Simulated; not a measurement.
# C_i (6-fold void) (−2) in a 108-atom cell of SiC (P6_3mc)

Wanted: the geometry of C_i (6-fold void) at charge −2 in SiC (P6_3mc), and the states that it brings. We take a cell of 108 host atoms with 1 C put in.

Program: an electronic-structure code. Level of theory: plane-wave PAW DFT, r2SCAN and PBEsol; relaxation and single points of a defect supercell at fixed charge in a uniform background. Results are calculated unless marked as measured.

### Step 1. The structure

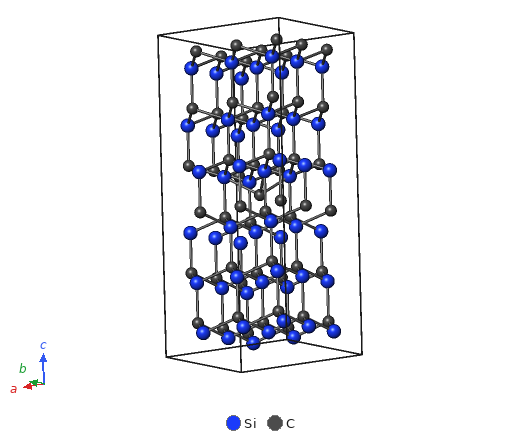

The starting structure, seen from a free direction (silicon blue, carbon dark grey).

The cell holds 109 atoms: 54 Si and 55 C. Its edges and angles: a = 9.236 Å, b = 9.236 Å, c = 15.108 Å, α = 90.0°, β = 90.0°, γ = 120.0°. It derives from SiC (space group P6_3mc). Nearest the centre at fractional (0.111, 0.222, 0.437): C109 at 0.00 Å, Si5 at 2.01 Å, Si53 at 2.01 Å, Si17 at 2.01 Å, C8 at 2.01 Å, C56 at 2.01 Å, C20 at 2.01 Å, Si74 at 2.37 Å. The cell carries charge −2.

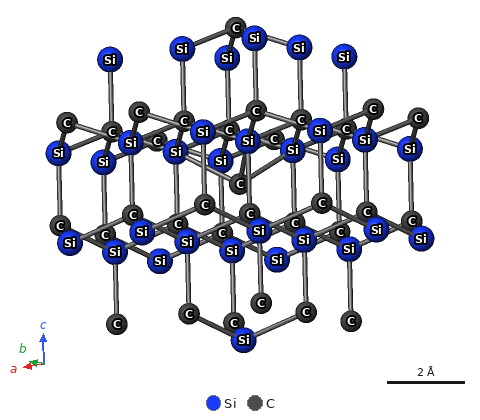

The atoms within 5 Å of the centre.

Known beforehand: the electronic dielectric constant, (7.09, 7.09, 7.35), and the static one, (10.43, 10.43, 10.95), computed on the host (DFPT, PBEsol, on the r2SCAN cell), and a cell off the functional's own equilibrium shifts the ionic part.

The cell's shortest repeat is 9.2 Å.

The run is spin-polarised, with the moment locked to 2 μB.

### Step 2. Relaxation, r2SCAN

Each atom starts 0.05 Å or so off its site in a random direction: a symmetric start keeps its symmetry, and would miss off-centre moves and Jahn–Teller distortions. Forces are taken at one point at (¼, ¼, ¼). The cell holds 2 electrons more than the neutral one, with a uniform background that keeps it neutral on the whole. The moment is locked at 2 μB to get this spin state; other moments, where tried, are runs of their own.

Contents of qm2_M2.relax/input.yaml:

```yaml
crystal:
  lattice:
    - [9.23599493, 0.0, 0.0]
    - [-4.61799746, 7.99860624, 0.0]
    - [0.0, 0.0, 15.1078644]
  atoms:
    - { symbol: Si, position: [0.11111111, 0.22222222, 0.8329854] }
    - { symbol: Si, position: [0.22222222, 0.11111111, 0.3329854] }
    - { symbol: Si, position: [0.22222222, 0.11111111, 0.66650102] }
    - { symbol: Si, position: [0.11111111, 0.22222222, 0.16650102] }
    - { symbol: Si, position: [0.0, 0.0, 0.49972248] }
[... 2 atom lines left out ...]
    - { symbol: C, position: [0.0, 0.0, 0.37436694] }
    - { symbol: C, position: [0.11111111, 0.22222222, 0.70799668] }
    - { symbol: C, position: [0.22222222, 0.11111111, 0.20799668] }
    - { symbol: C, position: [0.22222222, 0.11111111, 0.54152848] }
[... 2 atom lines left out ...]
    - { symbol: Si, position: [0.22222222, 0.44444444, 0.3329854] }
    - { symbol: Si, position: [0.22222222, 0.44444444, 0.66650102] }
[... 1 atom line left out ...]
    - { symbol: Si, position: [0.0, 0.33333333, 0.49972248] }
[... 2 atom lines left out ...]
    - { symbol: C, position: [0.0, 0.33333333, 0.37436694] }
[... 1 atom line left out ...]
    - { symbol: C, position: [0.22222222, 0.44444444, 0.20799668] }
    - { symbol: C, position: [0.22222222, 0.44444444, 0.54152848] }
[... 2 atom lines left out ...]
    - { symbol: Si, position: [0.22222222, 0.77777778, 0.3329854] }
[... 2 atom lines left out ...]
    - { symbol: Si, position: [0.0, 0.66666667, 0.49972248] }
[... 2 atom lines left out ...]
    - { symbol: C, position: [0.0, 0.66666667, 0.37436694] }
[... 2 atom lines left out ...]
    - { symbol: C, position: [0.22222222, 0.77777778, 0.54152848] }
[... 2 atom lines left out ...]
    - { symbol: Si, position: [0.55555556, 0.11111111, 0.3329854] }
[... 2 atom lines left out ...]
    - { symbol: Si, position: [0.33333333, 0.0, 0.49972248] }
[... 2 atom lines left out ...]
    - { symbol: C, position: [0.33333333, 0.0, 0.37436694] }
[... 2 atom lines left out ...]
    - { symbol: C, position: [0.55555556, 0.11111111, 0.54152848] }
[... 2 atom lines left out ...]
    - { symbol: Si, position: [0.55555556, 0.44444444, 0.3329854] }
[... 2 atom lines left out ...]
    - { symbol: Si, position: [0.33333333, 0.33333333, 0.49972248] }
[... 2 atom lines left out ...]
    - { symbol: C, position: [0.33333333, 0.33333333, 0.37436694] }
[... 2 atom lines left out ...]
    - { symbol: C, position: [0.55555556, 0.44444444, 0.54152848] }
[... 2 atom lines left out ...]
    - { symbol: Si, position: [0.55555556, 0.77777778, 0.3329854] }
[... 2 atom lines left out ...]
    - { symbol: Si, position: [0.33333333, 0.66666667, 0.49972248] }
[... 2 atom lines left out ...]
    - { symbol: C, position: [0.33333333, 0.66666667, 0.37436694] }
[... 2 atom lines left out ...]
    - { symbol: C, position: [0.55555556, 0.77777778, 0.54152848] }
[... 2 atom lines left out ...]
    - { symbol: Si, position: [0.88888889, 0.11111111, 0.3329854] }
    - { symbol: Si, position: [0.88888889, 0.11111111, 0.66650102] }
[... 1 atom line left out ...]
    - { symbol: Si, position: [0.66666667, 0.0, 0.49972248] }
[... 2 atom lines left out ...]
    - { symbol: C, position: [0.66666667, 0.0, 0.37436694] }
[... 1 atom line left out ...]
    - { symbol: C, position: [0.88888889, 0.11111111, 0.20799668] }
    - { symbol: C, position: [0.88888889, 0.11111111, 0.54152848] }
[... 2 atom lines left out ...]
    - { symbol: Si, position: [0.88888889, 0.44444444, 0.3329854] }
[... 2 atom lines left out ...]
    - { symbol: Si, position: [0.66666667, 0.33333333, 0.49972248] }
[... 2 atom lines left out ...]
    - { symbol: C, position: [0.66666667, 0.33333333, 0.37436694] }
[... 2 atom lines left out ...]
    - { symbol: C, position: [0.88888889, 0.44444444, 0.54152848] }
[... 2 atom lines left out ...]
    - { symbol: Si, position: [0.88888889, 0.77777778, 0.3329854] }
[... 2 atom lines left out ...]
    - { symbol: Si, position: [0.66666667, 0.66666667, 0.49972248] }
[... 2 atom lines left out ...]
    - { symbol: C, position: [0.66666667, 0.66666667, 0.37436694] }
[... 2 atom lines left out ...]
    - { symbol: C, position: [0.88888889, 0.77777778, 0.54152848] }
[... 1 atom line left out ...]
    - { symbol: C, position: [0.111111, 0.222222, 0.437048] }
  host:
    repeats: [3, 3, 1]
    atoms:
      - { symbol: Si, position: [0.33333333, 0.66666667, 0.8329854] }
      - { symbol: Si, position: [0.66666667, 0.33333333, 0.3329854] }
      # ... 10 more atoms of the perfect host
total_charge: -2
basis:
  ecutwfc: 500
  xc_grid: 2
hamiltonian:
  xc: r2scan
  pseudopotentials: { kind: paw, paw: { folder: soft_1 } }
kpoints:
  mp_grid: { grid: [1, 1, 1], shift: [0.25, 0.25, 0.25] }
magnetization:
  spin_polarized: true
  initial_magnetization: 2
  spin_locking: { lock_magnetization: hard }
scf:
  occupations: { method: fixed }
  max_iter: 80
output:
  forces: true
  charged_corrections:
    epsilon: [7.09, 7.09, 7.35]
    static_epsilon: [10.43, 10.43, 10.95]
    defect_position: [0.111111, 0.222222, 0.437048]
relax:
  f_tol: 0.02
  max_steps: 80
  random_displacement: { amplitude: 0.05, seed: 8856 }
checkpoint:
  write: "../qm2_M2.relax.run"
  compress: false
  write_wavefunctions: true
  write_every: 100000
```

Command:

```sh
> dft run input.yaml --threads 4 --pin off --max-ram 15073MiB --backend cpu --events-out ev --progress --plain --runs-dir out
```

Numbers of over 12 decimals in the logs are rounded to 6 here.

What it wrote:

```text
[... repeated set-up lines and file paths are left out, and long positions are rounded to six places ...]
Warning: This run holds its total moment fixed (magnetization.spin_locking.lock_magnetization: hard) and mixes its density by anderson or broyden (scf.mixing.algorithm, typed or taken by auto). [...]
Engine: dft, aarch64-unknown-linux-gnu
Pseudopotentials: kind: paw
Pseudopotential: Si, paw, valence charge 4, recommended cutoff 500 eV (meta_gga), soft_1/Si.paw
Pseudopotential: C, paw, valence charge 4, recommended cutoff 500 eV (meta_gga), soft_1/C.paw
Functional definition: r2SCAN
  parameter k0 = 0.174
  parameter k1 = 0.065
  parameter a1 = 4.9479
  exchange = r2scan_x(k0 = k0, k1 = k1, a1 = a1)
  correlation = r2scan_c
Crystal: 109 atoms, lattice volume = 1116.095 Å³
Basis set: ecut = 500 eV, 28399 PW (Γ), exchange–correlation on 144×144×240 points (8 copies of the dense FFT grid, shifted against one another)
Bands: 329, of which v1, the nominal top of the filled ones, is band 219 counted from 1 (218 counted from 0)
Symmetry: 1 space group operations
k-points: 1
Non-local potential: Si, projectors of the file, l = 0: 2, l = 1: 2, l = 2: 1
Non-local potential: C, projectors of the file, l = 0: 2, l = 1: 2, l = 2: 1
PAW form: soft (Blöchl's): semilocal exchange-correlation on the pseudo side does not see the compensation charge
PAW frozen core: Si, regenerated for the run's functional (the file was generated under x = pbe(κ = 0.804, μ = 0.219515), c = pbe(β = 0.066725))
PAW frozen core: C, regenerated for the run's functional (the file was generated under x = pbe(κ = 0.804, μ = 0.219515), c = pbe(β = 0.066725))
PAW one-centre angular grid: Si, 302 points (default); XC on 160 Gauss nodes
PAW one-centre angular grid: C, 302 points (default); XC on 219 of its mesh's 2255 points in the sphere
Initial density: superposition of atomic densities (chi_scale 0.1, normalization cell)
Starting moments: Σ|m| = 2 μB on 109 of 109 sites
Initial wavefunctions: pseudopotential atomic-orbital guess
Functional: x = r2scan, c = r2scan; τ floored in thin density (d = 2e-4 eV/Å³)
SCF iter   1: F=—  HF=-48419.178078 eV  |F-HF|=—  |Δ(HF+E_count)|=         —  Δρ=7.22e-2 (↑7.22e-2 ↓7.09e-2)  dr2=2.86e2  dr2_τ=7.58e0  dr2_m=5.17e-1  M=2.000 μB ∫|m|=2.018 μB  β_m=1.20  ethr=3.10e-3  ⟨swp⟩=5.0  Hψ=2250  notcnv=0  defer=212
preconditioner: auto → Resta (q_TF=auto, 2.334 Å⁻¹)  ε∞=3.9  [insulator: Δε(μ)=0.128 eV  Ē_g=13.715 eV  n_scr=244 (ndim 8)  ℏωp=23.3 eV  f_vac=0.000  ε∞_Penn≈3.9]
spin=Collinear: Resta preconditioning applied to the charge; magnetization (m = ρ↑ − ρ↓) channel mixes plain (no charge-response kernel on spin).
SCF iter   2: F=—  HF=-48364.667095 eV  |F-HF|=—  |Δ(HF+E_count)|=    5.45e1  Δρ=4.13e-2 (↑4.13e-2 ↓4.12e-2)  dr2=9.01e1  dr2_τ=4.13e-1  dr2_m=5.01e-2  M=2.000 μB ∫|m|=2.903 μB  β_m=1.20  ethr=3.10e-3  ⟨swp⟩=3.0  Hψ=1131  notcnv=0  defer=213  κ⁻¹=1.0e0(r=1)
SCF iter   3: F=—  HF=-48348.445215 eV  |F-HF|=—  |Δ(HF+E_count)|=    1.62e1  Δρ=1.65e-2 (↑1.65e-2 ↓1.65e-2)  dr2=9.30e0  dr2_τ=6.29e-2  dr2_m=1.54e-2  M=2.000 μB ∫|m|=3.480 μB  β_m=1.20  ethr=3.10e-3  ⟨swp⟩=3.0  Hψ=1015  notcnv=0  defer=215  κ⁻¹=8.8e-2(r=2)
SCF iter   4: F=—  HF=-48349.104933 eV  |F-HF|=—  |Δ(HF+E_count)|=   6.60e-1  Δρ=1.04e-2 (↑1.03e-2 ↓1.04e-2)  dr2=2.68e0  dr2_τ=1.50e-2  dr2_m=1.66e-3  M=2.000 μB ∫|m|=3.391 μB  β_m=1.20  ethr=2.12e-3  ⟨swp⟩=3.0  Hψ=965  notcnv=0  defer=216  κ⁻¹=4.7e-3(r=3)
SCF iter   5: F=—  HF=-48349.529594 eV  |F-HF|=—  |Δ(HF+E_count)|=   4.25e-1  Δρ=2.94e-3 (↑2.94e-3 ↓2.91e-3)  dr2=2.42e-1  dr2_τ=2.37e-3  dr2_m=1.41e-3  M=2.000 μB ∫|m|=3.227 μB  β_m=1.20  ethr=6.13e-4  ⟨swp⟩=2.0  Hψ=573  notcnv=0  defer=214  κ⁻¹=1.3e-3(r=4)
SCF iter   6: F=—  HF=-48349.591096 eV  |F-HF|=—  |Δ(HF+E_count)|=   6.15e-2  Δρ=7.96e-4 (↑7.81e-4 ↓7.96e-4)  dr2=1.76e-2  dr2_τ=1.92e-4  dr2_m=3.89e-4  M=2.000 μB ∫|m|=3.237 μB  β_m=1.20  ethr=5.53e-5  ⟨swp⟩=2.5  Hψ=837  notcnv=0  defer=216  κ⁻¹=8.8e-5(r=5)
SCF iter   7: F=—  HF=-48349.595761 eV  |F-HF|=—  |Δ(HF+E_count)|=   4.66e-3  Δρ=4.76e-4 (↑4.55e-4 ↓4.76e-4)  dr2=5.48e-3  dr2_τ=4.03e-5  dr2_m=3.08e-5  M=2.000 μB ∫|m|=3.280 μB  β_m=1.20  ethr=4.03e-6  ⟨swp⟩=3.0  Hψ=896  notcnv=0  defer=216  κ⁻¹=1.7e-5(r=6)
SCF iter   8: F=—  HF=-48349.596500 eV  |F-HF|=—  |Δ(HF+E_count)|=   7.38e-4  Δρ=2.55e-4 (↑2.55e-4 ↓2.42e-4)  dr2=1.42e-3  dr2_τ=1.30e-5  dr2_m=2.48e-5  M=2.000 μB ∫|m|=3.286 μB  β_m=1.20  ethr=1.25e-6  ⟨swp⟩=2.0  Hψ=1100  notcnv=0  defer=216  κ⁻¹=6.8e-6(r=7)
SCF iter   9: F=—  HF=-48349.597215 eV  |F-HF|=—  |Δ(HF+E_count)|=   7.15e-4  Δρ=7.07e-5 (↑7.07e-5 ↓6.99e-5)  dr2=1.93e-4  dr2_τ=1.54e-6  dr2_m=4.92e-6  M=2.000 μB ∫|m|=3.282 μB  β_m=1.20  ethr=3.24e-7  ⟨swp⟩=2.0  Hψ=887  notcnv=0  defer=216  κ⁻¹=1.3e-6(r=8)
SCF iter  10: F=—  HF=-48349.597293 eV  |F-HF|=—  |Δ(HF+E_count)|=   7.87e-5  Δρ=2.92e-5 (↑2.66e-5 ↓2.92e-5)  dr2=2.94e-5  dr2_τ=1.51e-7  dr2_m=3.79e-7  M=2.000 μB ∫|m|=3.279 μB  β_m=1.20  ethr=4.42e-8  ⟨swp⟩=2.5  Hψ=888  notcnv=0  defer=216  κ⁻¹=6.4e-7(r=8)
[...]
relax step  20: F+E_penalty+E_count = -48356.90141259 eV  Δ(F+E_penalty+E_count) = -1.126e-3 eV  max|allowed force component| = 2.724e-2 eV/Å  Δτ_max = 0.0080 Å  (6 SCF iters, dr2 threshold 4.13e-6 eV, accepted)
[...]
relax step  21: F+E_penalty+E_count = -48356.90177605 eV  Δ(F+E_penalty+E_count) = -3.635e-4 eV  max|allowed force component| = 8.678e-3 eV/Å  Δτ_max = 0.0021 Å  (7 SCF iters, accepted)
NSCF: frozen V_eff on 1 k-points
the band table was solved once a step of the walk had ended and its energy, with any forces and stress, was formed, with the checks that follow a solve (3326 applications of the Hamiltonian). They found nothing against the state; [...]
iter 1 solved again at ethr=1.01e-11 eV; its pass at ethr=3.10e-3 eV (dr2=4.43e-8 eV) is discarded
SCF iter   1: F=—  HF=-48356.901776 eV  |F-HF|=—  |Δ(HF+E_count)|=         —  Δρ=1.12e-6 (↑1.12e-6 ↓1.12e-6)  dr2=4.43e-8  dr2_τ=2.16e-10  dr2_m=3.52e-10  M=2.000 μB ∫|m|=2.215 μB  β_m=1.20  ethr=1.01e-11  ⟨swp⟩=1.0  Hψ=1830  notcnv=0
SCF iter   2: F=-48356.901776 eV  HF=-48356.901776 eV  |F-HF|=7.19e-9  |Δ(HF+E_count)|=   5.98e-9  Δρ=8.12e-7 (↑8.11e-7 ↓8.12e-7)  dr2=2.09e-8  dr2_τ=1.07e-10  dr2_m=1.87e-11  M=2.000 μB ∫|m|=2.215 μB  ethr=1.01e-11  ⟨swp⟩=3.0  Hψ=1281  notcnv=0
SCF 22 converged in 2 iterations: F = -48356.901776 eV  dr2 = 2.09e-8
NSCF: frozen V_eff on 1 k-points
the band table was solved once a step of the walk had ended and its energy, with any forces and stress, was formed, with the checks that follow a solve (2139 applications of the Hamiltonian). They found nothing against the state; [...]
SCF converged after 2 iterations
Stability not checked: this state was not tested for a lower state beside it, because the mixer in use, unlike msr1, does not test its closes by its own steps (another_mixer; see scf.mixing.algorithm and scf.lower_state_search)
Magnetization: 2.0000 μB (220.0000 up, 218.0000 down)
Absolute magnetization: 2.2214 μB (∫|ρ↑−ρ↓|, with the PAW one-centre terms)
Spin contamination: 0.0077 ħ² per cell (⟨S²⟩ above its minimum at these occupations)
Per-site moments (μB) at R_I (Å): [(0.00101833, 0.775591), (0.00615437, 0.782699), (0.015265, 0.732124), [... 106 left out ...]
Free energy (F): -48356.901776 eV
Harris-Foulkes:  -48356.901776 eV  (|F-HF|=7.19e-9)
Internal energy: -48356.901776 eV  (E = F + TS)
E sigma→0 (E₀):  -48356.901776 eV
Fermi energy:    12.150628 (↑ 12.201939, ↓ 11.201364) eV
--- Per-component energies (eV) ---
  E_band       = 1418.179437
  E_kinetic    = 7361.080242
  E_local      = -5266.564246  (includes V_loc(G=0)·N_el)
  E_nonlocal   = 2414.474344
  E_hartree    = 1796.015135
  E_xc         = -5554.152381
  E_vxc        = -6468.702897  (∫ρ·V_xc dr)
  E_paw        = -33579.343065  (= ΣΔE_a)
  E_vpaw       = -516.110884  (= ΣTr[D̂ρ^β])
  E_aug_tail   = 0.000805  (compensation charges beyond the density's cutoff)
  E_vtau       = 301.971820  (kinetic-family band-sum trace: ∫τ·v_τ [+ j·A + Jᵃ·Aᵃ] dr)
  E_ewald      = -15522.922659
  E_core_change = -5.489951  (= ΣΔE_core)
  E_smearing   = -0.000000  (= −TS)
  E_closure    = -0.000000  (closes the sum)
  E_deformation_potential = -36.381886  (in the stress; not in F)
  Σ components = -48356.901776   (vs F -48356.901776, Δ=0.00e0)
--- Forces (eV/Å), atoms counted from 1 ---
  atom   1  Si     0.00182657    -0.00098982    -0.00161468
  atom   2  Si    -0.00490684     0.00230958    -0.00427554
  [... 2 atoms left out ...]
  atom   5  Si    -0.00087317     0.00295238    -0.00063608
  [... 2 atoms left out ...]
  atom   8  C      0.00106851    -0.00462630     0.00257827
  [... 5 atoms left out ...]
  atom  14  Si     0.00037881     0.00043107    -0.00337703
  [... 2 atoms left out ...]
  atom  17  Si    -0.00229220    -0.00394131     0.00090109
  [... 2 atoms left out ...]
  atom  20  C      0.00079569     0.00004179    -0.00351704
  [... 32 atoms left out ...]
  atom  53  Si    -0.00158769     0.00372736     0.00516674
  [... 2 atoms left out ...]
  atom  56  C      0.00213204     0.00299687    -0.00339320
  [... 17 atoms left out ...]
  atom  74  Si    -0.00007756    -0.00028196     0.00160795
  [... 34 atoms left out ...]
  atom 109  C      0.00303909    -0.00867179     0.00120429
  max |Σ_I F_I| component: 1.89e-2 eV/Å
--- Charged-cell corrections in eV (Makov–Payne, q = -2.000 e, ε = [10.430, 10.430, 10.950]) ---
  F (periodic)     = -48356.901776  (uncorrected; the corrections below are reported, never added to it)
  E_corr1          = +0.666091  (monopole, q²α_M/2ε̄L, of the cell on which ε is isotropic)
  F Makov-Payne    = -48356.235685  (F + E_corr1; no measured alignment; for a localised charge, not one spread in a band: unchecked)
  no potential alignment in this run, which stands beside a crystal: run the host's input off dft write-host-input, and read the two finished runs by dft place-levels (neither reads a slab, a wire or a sheet, whose cell leaves a vacuum)
--- Band table (eV) ---
  k-point 0 ↑: bands = ["-6.7392", "-6.3637", "-6.1149", "-5.9702", [... 321 left out ...] "18.2022", "18.2321", "18.2754", "18.2868"]
  k-point 0 ↓: bands = ["-6.5537", "-6.2897", "-6.0720", "-5.9506", [... 321 left out ...] "18.2323", "18.2608", "18.3042", "18.3147"]
--- Relaxed structure (21 steps of the walk, 18 accepted, 0 SCFs on fresh bases) ---
  F+E_penalty+E_count = -48356.90177605 eV   max|allowed force component| = 8.678e-3 eV/Å
  atoms:
    - { symbol: Si, position: [0.111646, 0.220810, 0.832571] }
    - { symbol: Si, position: [0.219342, 0.120067, 0.339554] }
    [... 2 atoms left out ...]
    - { symbol: Si, position: [-0.003692, -0.000821, 0.497332] }
    [... 2 atoms left out ...]
    - { symbol: C, position: [-0.011393, -0.005429, 0.370054] }
    [... 5 atoms left out ...]
    - { symbol: Si, position: [0.221734, 0.454530, 0.328253] }
    [... 2 atoms left out ...]
    - { symbol: Si, position: [0.001710, 0.333047, 0.498702] }
    [... 2 atoms left out ...]
    - { symbol: C, position: [0.000290, 0.336061, 0.373116] }
    [... 32 atoms left out ...]
    - { symbol: Si, position: [0.352501, 0.379377, 0.487249] }
    [... 2 atoms left out ...]
    - { symbol: C, position: [0.342882, 0.357353, 0.363357] }
    [... 17 atoms left out ...]
    - { symbol: Si, position: [0.886121, 0.111996, 0.331766] }
    [... 34 atoms left out ...]
    - { symbol: C, position: [0.206824, 0.174782, 0.495124] }
```

The job ended after 22 min (4 threads of Arm Neoverse V2, shared host; peak memory 5.3 GiB; 85 min of CPU time).

(Continued in part 2 of 2.)

[Logs are printed without paths, hosts, clocks, repeated set-up lines and the standing remarks that a program may print on its own settings, such as how far it seeks lower states.]

[Hosts, paths, dates, database ids (printed as entryN), source tags and the programs' standing remarks are cut or masked in the printed files.]

[A defect's name tells the site on which it was built; relaxed atoms can leave that site.]

[For some hosts the program warned that the k-mesh of the response run may be too coarse for force constants and the static dielectric constant; such warnings are not shown here.]
